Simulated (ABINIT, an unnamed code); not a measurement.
# SrTiO3 (Tausonite): one start, several treatments of the self-energy

Wanted: the gap of SrTiO3 (Tausonite) under several approximations, with cost.

Program: ABINIT 10.8.3. Level of theory: PBE and many-body steps on it, plane waves. Results are calculated unless marked as measured.

**Experimental background.**

- Gap 3.77 eV: direct gap (M0 critical point); spectroscopic ellipsometry, second-derivative fit; 300 K; bulk crystal (commercial single crystal) (“Optical probe of ferroelectric order in bulk and thin film perovskite titanates”, 2013, arxiv:1309.1245).

Most raw output is cut from this account.

## 1. The structure

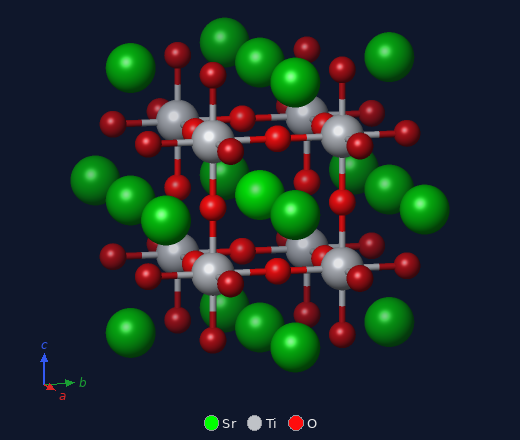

The cell as given, slightly off an axis (strontium green, titanium light grey, oxygen red). Some periodic images of atoms are drawn too.

The cell and positions come from the Crystallography Open Database and are kept as given unless a step says otherwise.

## 2. Empty states on the mesh, 4×4×4 mesh, 562 bands

This step: ABINIT 10.8.3; DFT, PBE, plane waves, norm-conserving pseudopotentials.

The sums over transitions need many empty states on a uniform mesh; this step solves for them.

run.abi

```
acell 3*1.0 Angstrom
rprim 
  3.905280000000 0.000000000000 0.000000000000
  0.000000000000 3.905280000000 0.000000000000
  0.000000000000 0.000000000000 3.905280000000
ntypat 3
znucl 38 22 8
natom 5
typat 1 2 3 3 3
xred 
  0.500000000000 0.500000000000 0.500000000000
  0.000000000000 0.000000000000 0.000000000000
  0.500000000000 0.000000000000 0.000000000000
  0.000000000000 0.500000000000 0.000000000000
  0.000000000000 0.000000000000 0.500000000000
pp_dirpath "pseudos"
pseudos "Sr.upf, Ti.upf, O.upf"
ecut 38
ngkpt 4 4 4
nshiftk 1
shiftk 0 0 0
kptopt 1
chksymbreak 0
irdden 1
istwfk *1
nband 562
prtvol 0
optdriver 6
gwr_task "HDIAGO"
paral_kgb 0
occopt 1
indata_prefix "in"
outdata_prefix "out"
tmpdata_prefix "tmp"
```

Run with:

```bash
OMP_NUM_THREADS=1 mpirun -n 4 abinit run.abi > log
```

The job ended after 3.6 min (4 MPI ranks of Arm Neoverse V2, shared host; peak memory 4.7 GiB; 14 min of CPU time).

Numbers from this step:

| Item | Value |
| --- | --- |
| gap | 1.908 eV |
| k of the valence top | 0.5, 0.5, 0.5 |
| k of the conduction bottom | 0, 0, 0 |
| least direct gap | 2.263 eV |
| k points computed | 10 |
| lowest point of the top converged band, above the valence top | 233.8938 eV |

On this mesh the gap is 1.908 eV.

The density comes from a self-consistent run that is not shown.

## 3. Screening, 4×4×4 mesh, 238 bands, screening to 212.2 eV

The RPA dielectric matrix is built and inverted for each q.

This step: RPA screening on PBE, plane waves, norm-conserving pseudopotentials.

run.abi, as its differences from that of step 2:

```diff
@@ -23,10 +23,11 @@
 chksymbreak 0
-irdden 1
 istwfk *1
-nband 562
-prtvol 0
-optdriver 6
-gwr_task "HDIAGO"
-paral_kgb 0
 occopt 1
+irdwfk 1
+optdriver 3
+nband 238
+ecuteps 7.8
+inclvkb 2
+awtr 1
+symchi 1
 indata_prefix "in"
```

It took 4.2 min on 4 MPI ranks; peak memory 1.9 GiB.

This step gave:

```
ε∞ with local fields, on this mesh, along the program's q direction : 6.389
the same without local fields                                       : 6.777
plasma frequency                                                    : 30.43 eV
plane waves in the screening matrix                                 : 437
```

Local fields lower ε∞ by 6 %. On a Γ-centred mesh this coarse the value itself is usually too large, while a short band sum pulls it down.

## 4. G0W0, Godby-Needs plasmon pole

The self-energy is evaluated for the states that the input lists, and the levels follow from it, in one-shot runs by the linearised quasiparticle equation.

This step: G0W0 on PBE, plane waves, norm-conserving pseudopotentials.

run.abi, as its differences from that of step 3:

```diff
@@ -26,8 +26,17 @@
 irdwfk 1
-optdriver 3
+optdriver 4
 nband 238
+gwcalctyp 0
+ecutsigx 38
+symsigma 1
+nkptgw 2
+kptgw 
+  0.5000000000 0.5000000000 0.5000000000
+  0.0000000000 0.0000000000 0.0000000000
+bdgw 
+  18 23
+  18 23
 ecuteps 7.8
-inclvkb 2
-awtr 1
-symchi 1
+irdscr 1
+ppmodel 1
 indata_prefix "in"
```

The job ended after 56 s (4 MPI ranks; peak memory 2 GiB).

Numbers from this step:

```
G0W0 gap on the points computed              : 3.478 eV
starting gap on the mesh                     : 1.908 eV
k of the valence top                         : 0.5, 0.5, 0.5
k of the conduction bottom                   : 0, 0, 0
Z at the valence top                         : 0.766
Z at the conduction bottom                   : 0.78
least direct G0W0 gap on the computed points : 3.854 eV
```

The gap on the mesh goes from 1.91 eV to 3.48 eV, a correction of +1.57 eV.

## 5. G0W0, von der Linden-Horsch plasmon pole

run.abi, as its differences from that of step 4:

```diff
@@ -40,3 +40,3 @@
 irdscr 1
-ppmodel 1
+ppmodel 3
 indata_prefix "in"
```

It took 24 s on 4 MPI ranks; peak memory 1.8 GiB.

Numbers from this step:

| Quantity | Value |
| --- | --- |
| G0W0 gap on the points computed | 3.639 eV |
| starting gap on the mesh | 1.908 eV |
| k of the valence top | 0.5, 0.5, 0.5 |
| k of the conduction bottom | 0, 0, 0 |
| Z at the valence top | 0.836 |
| Z at the conduction bottom | 0.846 |
| least direct G0W0 gap on the computed points | 4.012 eV |

Against G0W0 in ABINIT (4×4×4 mesh, 238 bands, screening to 212.2 eV, Godby-Needs plasmon pole), the gap moves by +0.161 eV.

## 6. G0W0, Engel-Farid plasmon pole

run.abi, as its differences from that of step 5:

```diff
@@ -40,3 +40,3 @@
 irdscr 1
-ppmodel 3
+ppmodel 4
 indata_prefix "in"
```

Elapsed: 25 s, on 4 MPI ranks; peak memory 1.8 GiB.

Numbers from this step:

```yaml
g0w0_gap_on_the_points_computed: 3.613 eV
starting_gap_on_the_mesh: 1.908 eV
k_of_the_valence_top: 0.5, 0.5, 0.5
k_of_the_conduction_bottom: 0, 0, 0
least_direct_g0w0_gap_on_the_computed_points: 4 eV
```

Against G0W0 in ABINIT (4×4×4 mesh, 238 bands, screening to 212.2 eV, Godby-Needs plasmon pole), the gap moves by +0.135 eV.

## 7. One-shot Hartree-Fock

This step: one-shot Hartree-Fock on PBE, plane waves, norm-conserving pseudopotentials.

run.abi, as its differences from that of step 6:

```diff
@@ -27,4 +27,4 @@
 optdriver 4
-nband 238
-gwcalctyp 0
+nband 24
+gwcalctyp 5
 ecutsigx 38
@@ -38,5 +38,4 @@
   18 23
-ecuteps 7.8
-irdscr 1
-ppmodel 4
+ixc_sigma 40
+fftgw 31
 indata_prefix "in"
```

Wall time 3.8 s (4 MPI ranks); peak memory 0.86 GiB.

This step gave:

```yaml
quasiparticle_gap_on_the_points_computed: 14.33 eV
starting_gap_on_the_mesh: 1.908 eV
k_of_the_valence_top: 0.5, 0.5, 0.5
k_of_the_conduction_bottom: 0, 0, 0
least_direct_quasiparticle_gap_on_the_computed_points: 14.52 eV
```

Against G0W0 in ABINIT (4×4×4 mesh, 238 bands, screening to 212.2 eV, Godby-Needs plasmon pole), the gap moves by +10.856 eV.

## 8. Screening, 4×4×4 mesh, 238 bands, screening to 212.2 eV

This step: RPA screening on PBE, plane waves, norm-conserving pseudopotentials.

run.abi, as its differences from that of step 7:

```diff
@@ -26,16 +26,13 @@
 irdwfk 1
-optdriver 4
-nband 24
-gwcalctyp 5
-ecutsigx 38
-symsigma 1
-nkptgw 2
-kptgw 
-  0.5000000000 0.5000000000 0.5000000000
-  0.0000000000 0.0000000000 0.0000000000
-bdgw 
-  18 23
-  18 23
-ixc_sigma 40
-fftgw 31
+optdriver 3
+nband 238
+ecuteps 7.8
+inclvkb 2
+awtr 1
+symchi 1
+gwcalctyp 2
+nfreqre 16
+freqremax 40 eV
+nfreqim 8
+spmeth 0
 indata_prefix "in"
```

Run time: 40 min. Hardware: 4 MPI ranks; peak memory 2.1 GiB; 2.7 h of CPU time.

This step gave:

```
ε∞ with local fields, on this mesh, along the program's q direction : 6.389
the same without local fields                                       : 6.777
plasma frequency                                                    : 30.43 eV
plane waves in the screening matrix                                 : 437
```

## 9. G0W0, contour deformation

This step: G0W0 on PBE, plane waves, norm-conserving pseudopotentials.

run.abi, as its differences from that of step 8:

```diff
@@ -26,13 +26,16 @@
 irdwfk 1
-optdriver 3
+optdriver 4
 nband 238
+gwcalctyp 2
+ecutsigx 38
+symsigma 1
+nkptgw 2
+kptgw 
+  0.5000000000 0.5000000000 0.5000000000
+  0.0000000000 0.0000000000 0.0000000000
+bdgw 
+  18 23
+  18 23
 ecuteps 7.8
-inclvkb 2
-awtr 1
-symchi 1
-gwcalctyp 2
-nfreqre 16
-freqremax 40 eV
-nfreqim 8
-spmeth 0
+irdscr 1
 indata_prefix "in"
```

Elapsed: 42 s, on 4 MPI ranks; peak memory 3 GiB; 2.8 min of CPU time.

This step gave:

```yaml
g0w0_gap_on_the_points_computed: 3.511 eV
starting_gap_on_the_mesh: 1.908 eV
k_of_the_valence_top: 0.5, 0.5, 0.5
k_of_the_conduction_bottom: 0, 0, 0
least_direct_g0w0_gap_on_the_computed_points: 3.889 eV
```

Against G0W0 in ABINIT (4×4×4 mesh, 238 bands, screening to 212.2 eV, Godby-Needs plasmon pole), the gap moves by +0.033 eV.

## 10. The runs together

Times are wall times on 4 MPI ranks of Arm Neoverse V2, shared host, good to a factor of about two. A run's time includes the screening step that it read.

```tsv
run	mesh	bands	screening cutoff (eV)	DFT gap (eV)	gap on the mesh (eV)	direct (eV)	ε∞ used	time
G0W0, Godby-Needs plasmon pole	4×4×4	238	212.2	1.908	3.478	3.854	6.39	5.1 min
G0W0, von der Linden-Horsch plasmon pole	4×4×4	238	212.2	1.908	3.639	4.012	6.39	4.6 min
G0W0, Engel-Farid plasmon pole	4×4×4	238	212.2	1.908	3.613	4.000	6.39	4.6 min
one-shot Hartree-Fock	4×4×4	-	-	1.908	14.334	14.520	-	3.8 s
G0W0, contour deformation	4×4×4	238	212.2	1.908	3.511	3.889	6.39	41 min
```

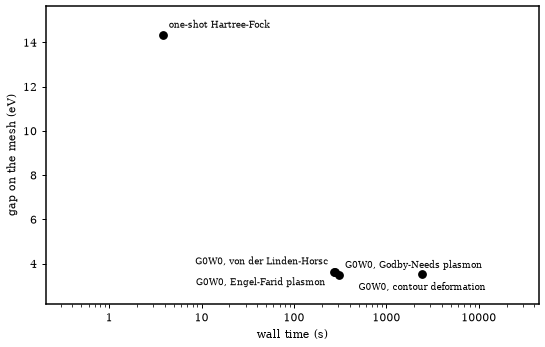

Result against wall time.

## 11. What came out

```
G0W0, Godby-Needs plasmon pole           : 3.478 eV
G0W0, von der Linden-Horsch plasmon pole : 3.639 eV
G0W0, Engel-Farid plasmon pole           : 3.613 eV
one-shot Hartree-Fock                    : 14.334 eV
G0W0, contour deformation                : 3.511 eV
known limits                             : not at the basis limit; no spin-orbit coupling; coarse k mesh
```

**Reading.** G0W0, von der Linden-Horsch plasmon pole: +0.161 eV against G0W0, Godby-Needs plasmon pole. G0W0, Engel-Farid plasmon pole: +0.135 eV against G0W0, Godby-Needs plasmon pole. One-shot Hartree-Fock: +10.856 eV against G0W0, Godby-Needs plasmon pole. G0W0, contour deformation: +0.033 eV against G0W0, Godby-Needs plasmon pole. Bare exchange alone opens the gap to 14.33 eV; against G0W0, correlation takes back 10.86 eV. Against experiment, by G0W0, Godby-Needs plasmon pole: the direct gap of 3.85 eV lies +0.08 eV from the measured 3.77 eV (direct, 300 K, 2013). An exciton line or allowed optical edge lies below the quasiparticle gap by the binding energy; a forbidden edge can push the onset above it. These are gaps on the mesh, at modest bands and cutoff. The calculation has static nuclei and no excitons; a measured gap holds zero-point and thermal motion, which mostly lowers it. Bands and cutoff are finite, so the gap is not at the basis limit. The miss can reach some tenths of an eV and take either sign; the mesh is an error of its own. In the G0W0 runs levels were corrected at 2 k points alone, so a gap called «on the mesh» is the least over those, and an edge elsewhere would be missed. The 4×4×4 mesh is coarse for this cell, which bears on the long-range parts of exchange and screening. This is the ideal cubic cell; many perovskites, halides above all, are cubic only on average, and local tilts or off-centring can widen the gap. The many-body steps are scalar-relativistic: spin-orbit coupling is not in them.

[Paths, hosts, dates, memory and timing lines, banners, echoed tables and standing remarks are left out of the program output.]

[Logs are printed without paths, hosts, clocks, repeated set-up lines and the standing remarks that a program may print on its own settings, such as how far it seeks lower states.]

[Runs of the session that timed out or met a known fault of the program may be left out.]

[Hosts, paths, dates, database ids (printed as entryN), source tags and the programs' standing remarks are cut or masked in the printed files.]

[G0W0 gaps are taken among the corrected bands and points alone; a level outside them can change the order at an edge.]

[Where the unnamed code stands beside ABINIT at settings called matched, ABINIT's density can come from a denser mesh and the files from another edition; pairs whose starting gaps differed by over 0.03 eV were left out, so agreement reads better than it is.]
